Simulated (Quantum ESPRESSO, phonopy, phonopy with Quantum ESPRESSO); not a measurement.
# LiBr (Fm-3m): phonons against volume, part 8 of 8

Which modes of LiBr drive its thermal expansion?

Measurements to reproduce:
- volume expansion coefficient 149.4 1e-6/K and heat capacity C_P per formula unit 48.9 J/mol/K near room temperature (given in “High-Throughput Prediction of Finite-Temperature Properties using the Quasi-Harmonic Approximation”, 2016, arXiv:1603.06924)
- volume expansion coefficient 146.7 1e-6/K near room temperature (given in “Descriptors for thermal expansion in solids”, 2017, arXiv:1701.03966)

Quantum ESPRESSO 7.5; DFT LDA, scalar-relativistic, plane waves, GBRV ultrasoft pseudopotentials.

So far. Step 24 (Lattice dynamics at this volume, V/V0 1.06): The time given is that of the 2 pw.x runs on displaced cells behind this step. Step 25 (Self-consistent run, V/V0 1.085): The run ends at a pressure of -2.33 GPa.

## (26) Zone-centre response

In a polar crystal the Born charges and ε∞ give the long-range dipole term that a finite supercell misses. They are those of this k-mesh and were not tested on a denser one; where the gap is small they converge slowly, and the LO modes with them.

The input, ph.in:

```
phonons
 &inputph
    prefix='x',
    outdir='./tmp',
    fildyn='x.dyn',
    tr2_ph=1.0d-18,
    epsil=.true.,
 /
0.000000000 0.000000000 0.000000000
```

The input, scf.in:

```
 &control
    calculation='scf',
    prefix='x',
    outdir='./tmp',
    pseudo_dir='./pseudo',
    tprnfor=.true.,
    tstress=.true.,
 /
 &system
    ibrav=0,
    nat=2,
    ntyp=2,
    ecutwfc=34.0,
    ecutrho=204.0,
    occupations='fixed',
    nbnd=7,
 /
 &electrons
    conv_thr=1.0d-12,
    mixing_beta=0.7,
    electron_maxstep=100,
 /
ATOMIC_SPECIES
 Li      6.9400  Li.upf
 Br     79.9040  Br.upf
CELL_PARAMETERS angstrom
     0.000000000    2.727747893    2.727747893
     2.727747893    0.000000000    2.727747893
     2.727747893    2.727747893    0.000000000
ATOMIC_POSITIONS crystal
 Li     0.000000000   0.000000000   0.000000000
 Br     0.500000000   0.500000000   0.500000000
K_POINTS automatic
 8 8 8 0 0 0
```

Run with:

```
$ OMP_NUM_THREADS=1 mpirun -n 8 ph.x -nk 8 -in ph.in > ph.out
```

Log:

```text
[banner, memory and clock lines left out]
Program PHONON v.7.5

     ./tmp/x.save/

     IMPORTANT: XC functional enforced from input :
     Exchange-correlation= PZ
                           (   1   1   0   0   0   0   0)
     Any further DFT definition will be discarded
     Please, verify this is what you really want

     G-vector sticks info

     Check: negative core charge=   -0.000001
     Reading collected, re-writing distributed wavefunctions in ./tmp/

     Number and degeneracy of irreps per q-point
       N         xq(1)         xq(2)         xq(3)   N irreps
[...]
freq (    1) =      -0.193685 [THz] =      -6.460631 [cm-1]
     freq (    2) =      -0.193685 [THz] =      -6.460631 [cm-1]
     freq (    3) =      -0.193685 [THz] =      -6.460631 [cm-1]
     freq (    4) =       4.350018 [THz] =     145.100984 [cm-1]
     freq (    5) =       4.350018 [THz] =     145.100984 [cm-1]
     freq (    6) =       4.350018 [THz] =     145.100984 [cm-1]
 **************************************************************************

     Mode symmetry, O_h (m-3m)  point group:

     freq (   1-   3) =         -6.5  [cm-1]   --> T_1u G_15  G_4- I
     freq (   4-   6) =        145.1  [cm-1]   --> T_1u G_15  G_4- I
```

It took 18 s on 8 MPI ranks of Arm Neoverse V1, shared host; 2.4 min of CPU time.

The Born charges sum to zero within 0.031 e; the rest is removed before use. Acoustic frequencies in this log differ from zero by the error of the sum rule, which ph.x does not impose.

## (27) Forces on a displaced cell

One atom (for the harmonic constants) or a pair of atoms (for the cubic ones) is moved by a few hundredths of an ångström; the forces on all atoms give a column of force constants. The threshold is tight because the forces are small.

System of this step: LiBr. The cell holds 54 atoms: 27 Li and 27 Br. Cell: a = 11.573 Å, b = 11.573 Å, c = 11.573 Å, α = 60.0°, β = 60.0°, γ = 60.0°. It derives from LiBr, repeated 3×3×3.

The input, disp-00001.in:

```
 &control
    calculation='scf',
    prefix='x',
    outdir='./tmp',
    pseudo_dir='./pseudo',
    tprnfor=.true.,
    disk_io='none',
 /
 &system
    ibrav=0,
    nat=54,
    ntyp=2,
    ecutwfc=34.0,
    ecutrho=204.0,
    occupations='fixed',
    nbnd=137,
 /
 &electrons
    conv_thr=1.0d-11,
    mixing_beta=0.7,
    electron_maxstep=100,
 /
ATOMIC_SPECIES
 Li      6.9400  Li.upf
 Br     79.9040  Br.upf
CELL_PARAMETERS angstrom
     0.000000000    8.183243680    8.183243680
     8.183243680    0.000000000    8.183243680
     8.183243680    8.183243680    0.000000000
ATOMIC_POSITIONS crystal
 Li     0.001728182   0.000000000   0.000000000
 Li     0.333333333   0.000000000   0.000000000
 Li     0.666666667   0.000000000   0.000000000
 Li     0.000000000   0.333333333   0.000000000
 Li     0.333333333   0.333333333   0.000000000
 Li     0.666666667   0.333333333   0.000000000
 Li     0.000000000   0.666666667   0.000000000
 Li     0.333333333   0.666666667   0.000000000
 Li     0.666666667   0.666666667   0.000000000
 Li     0.000000000   0.000000000   0.333333333
 Li     0.333333333   0.000000000   0.333333333
 Li     0.666666667   0.000000000   0.333333333
 Li     0.000000000   0.333333333   0.333333333
 Li     0.333333333   0.333333333   0.333333333
 Li     0.666666667   0.333333333   0.333333333
 Li     0.000000000   0.666666667   0.333333333
 Li     0.333333333   0.666666667   0.333333333
 Li     0.666666667   0.666666667   0.333333333
 Li     0.000000000   0.000000000   0.666666667
 Li     0.333333333   0.000000000   0.666666667
 Li     0.666666667   0.000000000   0.666666667
 Li     0.000000000   0.333333333   0.666666667
 Li     0.333333333   0.333333333   0.666666667
 Li     0.666666667   0.333333333   0.666666667
 Li     0.000000000   0.666666667   0.666666667
 Li     0.333333333   0.666666667   0.666666667
 Li     0.666666667   0.666666667   0.666666667
 Br     0.166666667   0.166666667   0.166666667
 Br     0.500000000   0.166666667   0.166666667
 Br     0.833333333   0.166666667   0.166666667
 Br     0.166666667   0.500000000   0.166666667
 Br     0.500000000   0.500000000   0.166666667
 Br     0.833333333   0.500000000   0.166666667
 Br     0.166666667   0.833333333   0.166666667
 Br     0.500000000   0.833333333   0.166666667
 Br     0.833333333   0.833333333   0.166666667
 Br     0.166666667   0.166666667   0.500000000
 Br     0.500000000   0.166666667   0.500000000
 Br     0.833333333   0.166666667   0.500000000
 Br     0.166666667   0.500000000   0.500000000
 Br     0.500000000   0.500000000   0.500000000
 Br     0.833333333   0.500000000   0.500000000
 Br     0.166666667   0.833333333   0.500000000
 Br     0.500000000   0.833333333   0.500000000
 Br     0.833333333   0.833333333   0.500000000
 Br     0.166666667   0.166666667   0.833333333
 Br     0.500000000   0.166666667   0.833333333
 Br     0.833333333   0.166666667   0.833333333
 Br     0.166666667   0.500000000   0.833333333
 Br     0.500000000   0.500000000   0.833333333
 Br     0.833333333   0.500000000   0.833333333
 Br     0.166666667   0.833333333   0.833333333
 Br     0.500000000   0.833333333   0.833333333
 Br     0.833333333   0.833333333   0.833333333
K_POINTS automatic
 2 2 2 0 0 0
```

Run with:

```
$ OMP_NUM_THREADS=1 mpirun -n 4 pw.x -nk 4 -in disp-00001.in > disp-00001.out
```

Log:

```text
[banner, memory and clock lines left out]
Program PWSCF v.7.5

     Message from routine setup:
     using ibrav=0 with symmetry is DISCOURAGED, use correct ibrav instead

     G-vector sticks info

     bravais-lattice index     =            0
     lattice parameter (alat)  =      21.8695  a.u.
     unit-cell volume          =    7396.1047 (a.u.)^3
     number of atoms/cell      =           54
     number of atomic types    =            2
     number of electrons       =       270.00
[...]
atom    1 type  1   force =    -0.00000000   -0.00059478   -0.00059478
     atom    2 type  1   force =    -0.00000000    0.00010956    0.00010956
     atom    3 type  1   force =     0.00000000    0.00011607    0.00011607
[...]
atom   53 type  2   force =     0.00004176   -0.00001998   -0.00001998
     atom   54 type  2   force =    -0.00004454   -0.00002206   -0.00002206

     Total force =     0.001055     Total SCF correction =     0.000004
     Message from routine punch:
     Nothing written, as per user request (disk_io='none')
[key lines of the parts left out:]
!    total energy              =   -1649.32552338 Ry
convergence has been achieved in  10 iterations
```

The job ended after 11 min (4 MPI ranks; 45 min of CPU time).

## (28) Phonons, V/V0 1.085

This step: DFT LDA, scalar-relativistic, plane waves, GBRV ultrasoft pseudopotentials (phonopy with Quantum ESPRESSO 4.10.0 / 7.5).

Elapsed: 11 min, on 8 threads.

Phonopy, LO-TO term from ph.x's tensors. Phonon branches along the path, in cm⁻¹:

```csv
point,branch 1,branch 2,branch 3,branch 4,branch 5,branch 6
Γ,0,0,0,146,146,324
X,78,78,105,127,139,139
U,76,97,103,157,162,214
jump to K,76,97,103,157,162,214
Γ,0,0,0,146,146,324
L,63,63,117,182,182,348
W,85,97,97,161,161,211
X,78,78,105,127,139,139
```

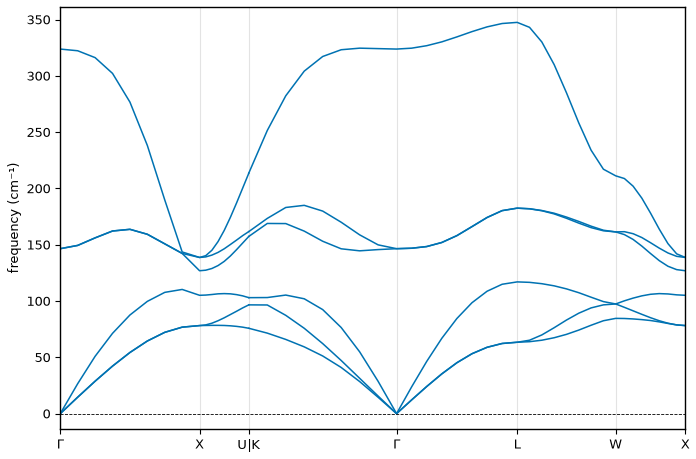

Phonon branches along the path.

No mode is imaginary beyond numerical noise along the path. The highest zone-centre mode (no LO–TO term) moved by -25.7 % for a volume change of +8.5 %.

The time given is that of the 2 pw.x runs on displaced cells behind this step.

## (29) Mode Grüneisen parameters

This step: DFT LDA, scalar-relativistic, plane waves, GBRV ultrasoft pseudopotentials (phonopy 4.10.0).

Numbers from this step:

- share of modes with a negative Grüneisen parameter: 0

Mean Grüneisen, by row:

```csv
T (K),heat-capacity-weighted mean,root mean square
50,1.561,1.681
100,1.748,1.886
200,1.809,1.949
300,1.816,1.957
500,1.819,1.959
800,1.819,1.96
```

The mean mode Grueneisen parameter by wavenumber:

```csv
wavenumber (cm⁻¹),mean mode Grueneisen parameter
6,-
31,1.38
44,1.5
69,1.62
94,1.29
118,1.29
131,1.42
156,-
181,-
193,3.1
218,2.47
243,1.97
256,1.75
281,1.48
306,1.26
331,1.09
343,1.01
368,0.948
```

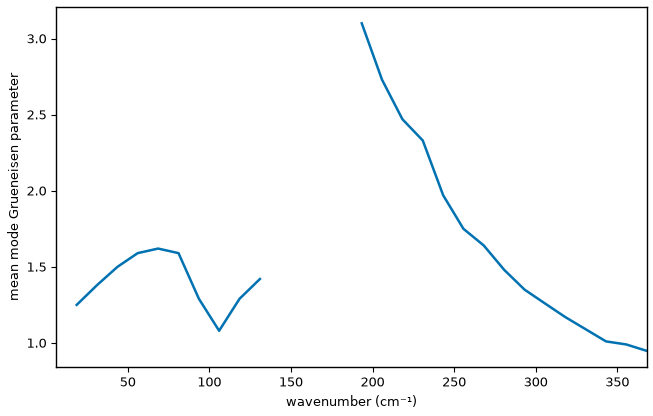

Mean mode Grueneisen parameter against wavenumber.

Volume series, by row:

```csv
V/V0,V (Å³/atom),pressure (GPa),E - E0 (meV/atom),gap (eV),zero-point energy (meV/atom),lowest on the path (cm⁻¹),highest at Gamma without the LO-TO term (cm⁻¹)
0.98,18.33,0.661,0.937,5.257,32.06,0,209.6
1,18.71,-0.045,0,5.149,30.86,0,197.3
1.02,19.08,-0.68,0.685,5.048,29.73,0,185.3
1.04,19.45,-1.249,2.744,4.951,28.59,0,173.2
1.06,19.83,-1.761,6.042,4.86,27.5,0,161.4
1.085,20.3,-2.326,11.82,4.752,26.14,0,146.5
```

Optical frequency at Gamma without the LO-TO term, mode 4 against V/V0:

```csv
V/V0,"optical frequency at Gamma without the LO-TO term, mode 4 (cm⁻¹)"
0.9800,210
1.0000,197
1.0200,185
1.0400,173
1.0600,161
1.0850,147
```

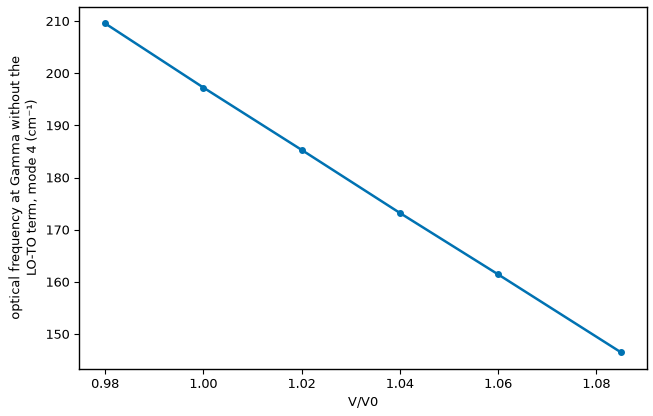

Optical frequency at Gamma without the LO-TO term, mode 4, plotted against V/V0.

Grüneisen at points, by row:

```csv
point,branch,frequency (cm⁻¹),mode Grüneisen parameter
Γ,4,197.3,3.08
Γ,6,350.8,1
X,1,81.1,0.42
X,3,108.5,0.29
X,4,187.8,3.74
X,5,192.2,3.3
U,1,85.3,1.3
U,2,108.4,1.29
U,4,206.4,2.68
U,5,208.5,2.99
U,6,250.1,1.87
K,1,85.3,1.3
K,2,108.4,1.29
K,4,206.4,2.68
K,5,208.5,2.99
K,6,250.1,1.87
L,1,78.3,2.36
L,3,132.2,1.5
L,4,220.7,2.17
L,6,374.2,0.92
W,1,99,1.85
W,2,103.2,0.56
W,4,210.6,2.88
W,6,245.6,1.78
```

## (30) Quasi-harmonic fit by phonopy

This step gave:

- volume expansion coefficient at 300 K: 161.2 1e-6/K
- isothermal bulk modulus at 300 K: 25.07 GPa
- C_P at 300 K: 25.95 J/mol-atom/K
- Grüneisen parameter at 300 K: 2.016

Table of energy (each curve on its own zero) by volume; values in meV/atom:

```csv
volume (Å³/atom),static,F at 0 K,F at 300 K,F at 600 K
18.332,0.94,3.85,8.74,15.9
18.706,0,1.72,4.77,9.16
19.080,0.69,1.26,2.47,4.14
19.454,2.74,2.19,1.43,0.25
19.828,6.04,4.4,1.59,-2.49
20.296,11.8,8.81,3.23,-4.7
```

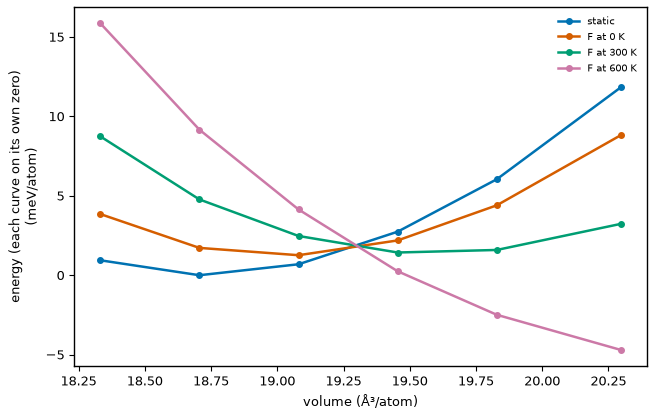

Energy (each curve on its own zero), plotted against volume.

Phonopy-qha, vinet fit of F(V) at each temperature; no electronic free energy. Qha vinet, by row:

```csv
T (K),fitted volume (Å³/atom),alpha_V (1e-6/K),B_T (GPa),C_P (J/mol-atom/K),Grueneisen
75,19.05,62.87,31.33,13.12,1.726
100,19.09,83.48,30.85,16.61,1.806
125,19.13,99.05,30.29,19.09,1.853
150,19.18,111,29.67,20.86,1.884
175,19.24,120.8,29.01,22.17,1.907
200,19.3,129.3,28.31,23.18,1.928
225,19.36,137.2,27.56,24.01,1.948
250,19.43,144.9,26.77,24.72,1.969
275,19.5,152.8,25.94,25.35,1.992
300,19.58,161.2,25.07,25.95,2.016
325,19.66,170.2,24.15,26.54,2.043
350,19.75,180.3,23.18,27.14,2.072
375,19.84,191.6,22.17,27.78,2.104
400,19.94,204.6,21.1,28.48,2.14
425,20.04,219.8,19.99,29.27,2.179
```

Volume expansion coefficient, phonopy-qha, Vinet against temperature:

```csv
temperature (K),"volume expansion coefficient, phonopy-qha, Vinet (1e-6/K)"
75,62.9
100,83.5
125,99.0
150,111
175,121
200,129
225,137
250,145
275,153
300,161
325,170
350,180
375,192
400,205
425,220
```

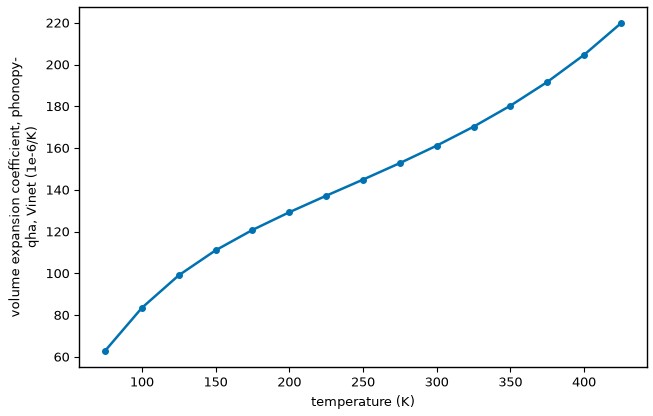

Volume expansion coefficient, phonopy-qha, Vinet against temperature.

The fit gives a volume expansion of 161 × 10⁻⁶/K at 300 K.

## (31) What came out

```yaml
volume_expansion_coefficient_at_300_k: 161.2 1e-6/K
isothermal_bulk_modulus_at_300_k: 25.07 GPa
c_p_at_300_k: 25.95 J/mol-atom/K
grueneisen_parameter_at_300_k: 2.016
mean_mode_grueneisen_parameter_at_300_k: 1.82
```

**Reading.** Near room temperature LiBr expands by 161 × 10⁻⁶/K in volume by LDA, with C_P = 25.9 J/(mol K) per mole of atoms and B_T = 25.1 GPa. The table stops at 425 K because beyond it the fitted volume comes within 1 % of the largest computed cell, where the fit loses its support. C_P at room temperature is 104 % of the classical 3R an atom. A measured volume expansion coefficient near room temperature is 149.4 1e-6/K (arXiv:1603.06924); the calculated 161 1e-6/K differs by +8 %. A measured heat capacity per formula unit near room temperature is 48.9 J/mol/K (arXiv:1603.06924); the calculated 51.9 J/mol/K differs by +6 %. The heat-capacity-weighted Grüneisen parameter goes from 1.56 at 50 K to 1.82 at 800 K. Weighting γ by the density of states and each mode's heat capacity at 300 K, modes below 130 cm⁻¹ give about 40 % of the sum of γC that drives the expansion, those up to 250 cm⁻¹ 51 % and the rest 9 %. Among the labelled points γ is largest for branch 4 at X (188 cm⁻¹, 3.7) and smallest for branch 3 at X (108 cm⁻¹, 0.29). The supercell is 9.4 Å across at its narrowest and was not tested against a larger one: only its own wavevectors are exact, and acoustic branches between them, with the entropy at low temperature, can be off.

[Logs are printed without paths, hosts, clocks, repeated set-up lines and the standing remarks that a program may print on its own settings, such as how far it seeks lower states.]

[Hosts, paths, dates, database ids (printed as entryN), source tags and the programs' standing remarks are cut or masked in the printed files.]

[A step with changed settings may run another functional than the one named; its input shows which.]

[Of the runs on displaced cells, only some may be shown.]
